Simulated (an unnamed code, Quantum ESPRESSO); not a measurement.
# AlN (Fm-3m): from the cell to the phonon bands, part 3 of 4

How does AlN (Fm-3m) vibrate, and is this structure a minimum?

Quantum ESPRESSO 7.5; DFT LDA, scalar-relativistic, plane waves, GBRV ultrasoft pseudopotentials.

So far, highest frequency (cm⁻¹): step 7 (interpolated phonon bands) 891. The relaxed cell has a = 4.018 Å (conventional setting).

### Step 10. Sum rules set otherwise (asr crystal)

The rule can be imposed in more than one way; the choices should agree where the raw error is small.

Input file dynmat.in:

```
&INPUT
  fildyn = 'x.dyn1'
  asr    = 'crystal'
  lperm  = .true.
/
```

Run with:

```
dynmat.x -in dynmat.in > dynmat.out
```

The log of the run:

```text
[banner, memory and clock lines left out]
Program DYNMAT v.7.5

     Reading Dynamical Matrix from file x.dyn1
     ...Force constants read
     ...epsilon and Z* read
     Acoustic Sum Rule: || Z*(ASR) - Z*(orig)|| =    1.577490E-02
     Acoustic Sum Rule: ||dyn(ASR) - dyn(orig)||=    1.106357E-04
     A direction for q was not specified:TO-LO splitting will be absent

     Polarizability (A^3 units)
     multiply by 0.422010 for Clausius-Mossotti correction
         5.300738   -0.000000   -0.000000
        -0.000000    5.300738    0.000000
        -0.000000    0.000000    5.300738

     IR activities are in (D/A)^2/amu units

# mode   [cm-1]    [THz]      IR
    1      0.00    0.0000    0.0000
    2      0.00    0.0000    0.0000
    3      0.00    0.0000    0.0000
    4    476.47   14.2841   22.0192
    5    476.47   14.2841   22.0192
    6    476.47   14.2841   22.0192

Electronic dielectric permittivity tensor (relative, adimensional)
         5.108839   -0.000000   -0.000000
        -0.000000    5.108839    0.000000
        -0.000000    0.000000    5.108839

 ... with zone-center polar mode contributions
        17.869212    0.000000    0.000000
         0.000000   17.869212    0.000000
         0.000000    0.000000   17.869212
```

Zone-centre frequencies as printed; negative means imaginary. Modes:

```
mode  frequency (cm⁻¹)
   1                 0
   2                 0
   3                 0
   4             476.5
   5             476.5
   6             476.5
```

Against the first rule no mode moves by more than 0.1 cm⁻¹.

### Step 11. Sum rules set otherwise: a sum rule for molecules or wires on a crystal

This rule also removes rotations, which suits molecules and not a crystal; it is tried to see the harm.

Input file dynmat.in:

```
&INPUT
  fildyn = 'x.dyn1'
  asr    = 'zero-dim'
  lperm  = .true.
/
```

Run with:

```
dynmat.x -in dynmat.in > dynmat.out
```

The log of the run:

```text
[banner, memory and clock lines left out]
Program DYNMAT v.7.5

     Reading Dynamical Matrix from file x.dyn1
     ...Force constants read
     ...epsilon and Z* read
     Acoustic Sum Rule: || Z*(ASR) - Z*(orig)|| =    5.932982E+00
     Acoustic Sum Rule: ||dyn(ASR) - dyn(orig)||=    4.481060E-01
     A direction for q was not specified:TO-LO splitting will be absent

     Polarizability (A^3 units)
     multiply by 0.422010 for Clausius-Mossotti correction
         5.300738   -0.000000   -0.000000
        -0.000000    5.300738    0.000000
        -0.000000    0.000000    5.300738

     IR activities are in (D/A)^2/amu units

# mode   [cm-1]    [THz]      IR
    1     -0.00   -0.0000    0.0000
    2     -0.00   -0.0000    0.0000
    3     -0.00   -0.0000    0.0000
    4      0.00    0.0000    0.0000
    5      0.00    0.0000    0.0000
    6    476.47   14.2841   22.0192

Electronic dielectric permittivity tensor (relative, adimensional)
         5.108839   -0.000000   -0.000000
        -0.000000    5.108839    0.000000
        -0.000000    0.000000    5.108839

 ... with zone-center polar mode contributions
         9.362297   -4.253458   -4.253458
        -4.253458    9.362297    4.253458
        -4.253458    4.253458    9.362297
```

The run ended normally, but on settings that are not sound.

The fault: a sum rule for molecules or wires on a crystal; 2 optical modes are projected out to zero frequency, as if they were rotations, and the static dielectric tensor is spoilt.

For a crystal the rule has to be 'simple' or 'crystal'.

Zone-centre frequencies as printed; negative means imaginary. Modes:

```
mode  frequency (cm⁻¹)
   1                 0
   2                 0
   3                 0
   4                 0
   5                 0
   6             476.5
```

### Step 12. The LO-TO splitting (1 0 0)

A longitudinal polar mode sets up a macroscopic field that stiffens it; the term hangs on the direction from which q goes to zero.

Input file dynmat.in:

```
&INPUT
  fildyn = 'x.dyn1'
  asr    = 'simple'
  q(1)   = 1.0
  q(2)   = 0.0
  q(3)   = 0.0
/
```

Run with:

```
dynmat.x -in dynmat.in > dynmat.out
```

The log of the run:

```text
[banner, memory and clock lines left out]
Program DYNMAT v.7.5

     Reading Dynamical Matrix from file x.dyn1
     ...Force constants read
     ...epsilon and Z* read

     Polarizability (A^3 units)
     multiply by 0.422010 for Clausius-Mossotti correction
         5.300738   -0.000000   -0.000000
        -0.000000    5.300738    0.000000
        -0.000000    0.000000    5.300738

     IR activities are in (D/A)^2/amu units

# mode   [cm-1]    [THz]      IR
    1      0.00    0.0000    0.0000
    2      0.00    0.0000    0.0000
    3      0.00    0.0000    0.0000
    4    476.51   14.2856   22.0192
    5    476.51   14.2856   22.0192
    6    891.12   26.7151   22.0192
```

This step gave:

```yaml
highest_mode_moved_by_the_lo_to_term: 891.1 cm⁻¹
```

Zone-centre frequencies as printed; negative means imaginary. Modes:

```
mode  frequency (cm⁻¹)
   1                 0
   2                 0
   3                 0
   4             476.5
   5             476.5
   6             891.1
```

The field moves one mode, from 476 to 891 cm⁻¹; the others stay.

### Step 13. The dispersion under another sum rule (asr no)

The sum rule corrects the force constants themselves, so it can shift branches at any wavevector, low ones most.

Input file matdyn.in:

```
&INPUT
  asr              = 'no'
  flfrc            = 'x.fc'
  flfrq            = 'x.freq'
  flvec            = 'x.modes'
  q_in_band_form   = .true.
  q_in_cryst_coord = .true.
/
8
  0.0000000   0.0000000   0.0000000   8  ! GAMMA
  0.0000000   0.5000000   0.5000000   8  ! X
  0.0000000   0.6250000   0.3750000   1  ! U
 -0.3750000   0.3750000   0.0000000   8  ! K
  0.0000000   0.0000000   0.0000000   8  ! GAMMA
  0.0000000   0.5000000   0.0000000   8  ! L
 -0.2500000   0.5000000   0.2500000   8  ! W
  0.0000000   0.5000000   0.5000000   1  ! X
```

Run with:

```
matdyn.x -in matdyn.in > matdyn.out
```

The log of the run:

```text
[banner, memory and clock lines left out]
Program MATDYN v.7.5

 mass for atomic type   1 not given; uses mass from file x.fc
 mass for atomic type   2 not given; uses mass from file x.fc
```

This step gave:

```yaml
lowest_frequency_on_the_path: -6.416 cm⁻¹
```

Matdyn.x, sum rule no. Phonon branches along the path, in cm⁻¹:

```
    point  branch 1  branch 2  branch 3  branch 4  branch 5  branch 6
        Γ        -6        -6        -6       476       476       891
        X       332       332       476       579       579       729
        U       338       447       449       542       668       705
jump to K       338       447       449       542       668       705
        Γ        -6        -6        -6       476       476       891
        L       310       310       458       458       686       762
        W       397       425       425       607       671       671
        X       332       332       476       579       579       729
```

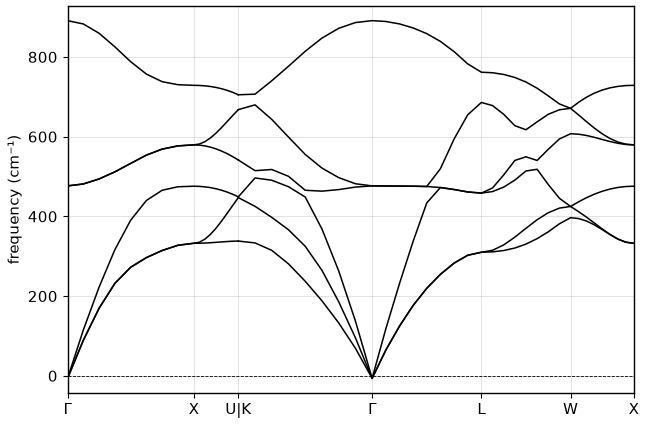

Phonon branches along the path.

At the labelled points the branches move by no more than 6.5 cm⁻¹.

[end of part 3 of 4]

[Host names and launcher messages were left out of these logs when they were recorded.]

[Logs are printed without paths, hosts, clocks, repeated set-up lines and the standing remarks that a program may print on its own settings, such as how far it seeks lower states.]

[Hosts, paths, dates, database ids (printed as entryN), source tags and the programs' standing remarks are cut or masked in the printed files.]
